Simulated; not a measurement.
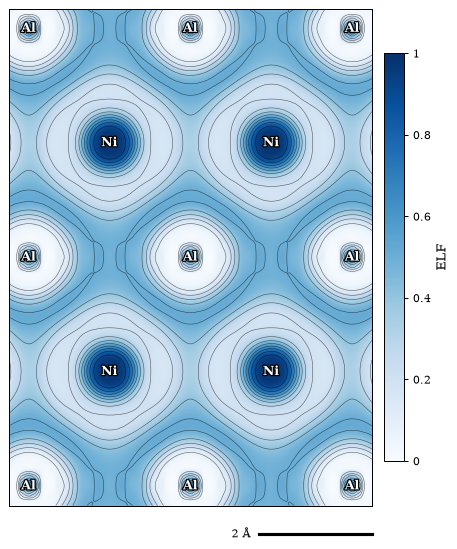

*AlNi. ELF on the (110) plane of the conventional cell.*

Space group Pm-3m; computed without spin polarisation; PAW files of the earlier set (soft_1).

All numbers below come from DFT PBEsol, scalar-relativistic, plane waves, PAW.

**What does the map show?**

Atoms in the plane: Al and Ni. Al–Ni (2.48 Å): the ELF is about 0.40 at the midpoint. The features right at Ni lie inside the PAW spheres, where the map follows smoothed inner orbitals and isn't to be read closely.

Time and hardware: the PBEsol single point behind this (2 atoms in its input) took 5.5 s (wall time) on 2 threads of Arm Neoverse N1, with a peak memory of 0.35 GiB. The host was shared, so the time is rough. The program was a development build.
